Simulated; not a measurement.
# Structure of YCu

YCu in the orthorhombic space group Pnma, with a = 7.188 Å, b = 4.485 Å and c = 5.333 Å. Cell and atoms were relaxed with r²SCAN.

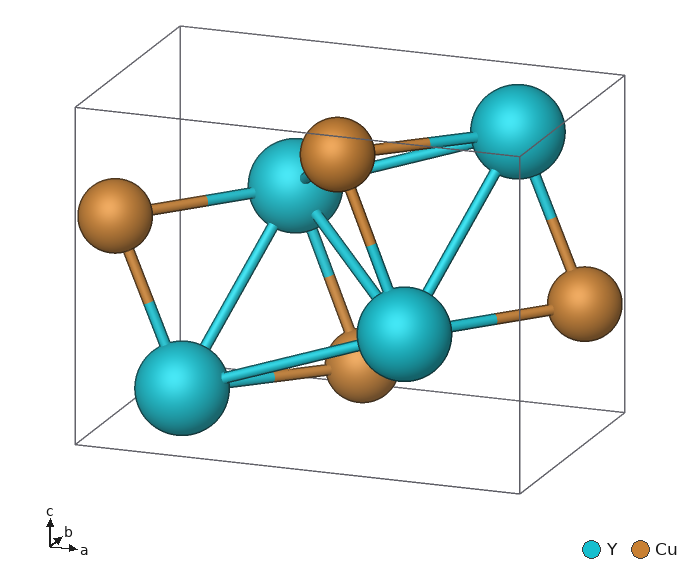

The frame is the conventional cell.

Each Y has eight Y and seven Cu neighbours, seven at 2.82–3.05 Å and eight at 3.62–3.80 Å. Each Cu has seven Y and two Cu neighbours, 2.63–3.05 Å away, at the corners of a distorted tricapped trigonal prism.

The conventional cell holds 4 formula units in 171.9 Å³, which makes a density of 5.89 g/cm³. Whether YCu takes this structure at room conditions isn't tested here.

Cost of the run (cell relaxation, r2SCAN, YCu, 8 atoms, k-mesh 6×9×7, cutoff 500 eV): 7.6 min of wall time on 1 thread of Arm Neoverse V1, shared host.
